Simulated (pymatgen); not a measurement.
# Powder pattern of TiS₂

TiS₂ in the trigonal space group P3̄m1, with a = 3.412 Å and c = 5.695 Å. What is shown is a simulation from the crystal structure: Co Kα radiation (1.7903 Å), from 5° to 140°, kinematic theory, the atoms at rest. Only the 25 strongest lines are included.

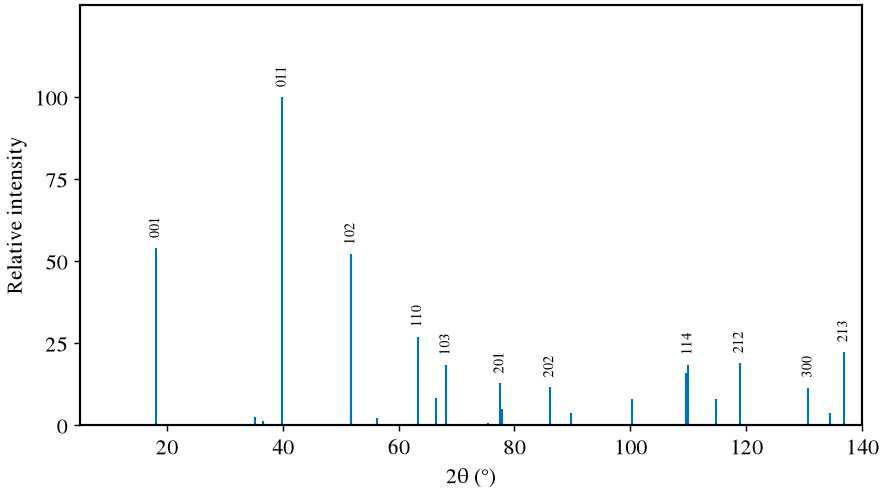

The strongest line is (011) at 2θ = 39.91°, which by Bragg's law belongs to a spacing of 2.623 Å. The next strongest, (001) at 18.09°, reaches 54 % of it. Beyond 86° no line exceeds 23 %; atomic scattering factors for X-rays fall with angle. The lines (001) and (004) are orders of reflection by the same planes, stacked along the long c axis. The first line, (001) at 18.09°, comes from the widest-spaced planes that reflect noticeably, 5.695 Å apart.

The nine strongest lines:

| 2θ (°) | d (Å) | hkl | planes | relative intensity |
| --- | --- | --- | --- | --- |
| 18.09 | 5.695 | 001 | 2 | 54 |
| 39.91 | 2.623 | 011 | 12 | 100 |
| 51.77 | 2.050 | 102 | 12 | 52 |
| 63.30 | 1.706 | 110 | 6 | 27 |
| 68.17 | 1.597 | 103 | 12 | 18 |
| 109.52 | 1.096 | 121 | 24 | 16 |
| 109.95 | 1.093 | 114 | 12 | 18 |
| 118.84 | 1.040 | 212 | 24 | 19 |
| 136.84 | 0.963 | 213 | 24 | 22 |

Cost of the run (pymatgen, X-ray powder pattern, TiS2): 1.4 s of wall time on 1 thread of Arm Neoverse V1, shared host.
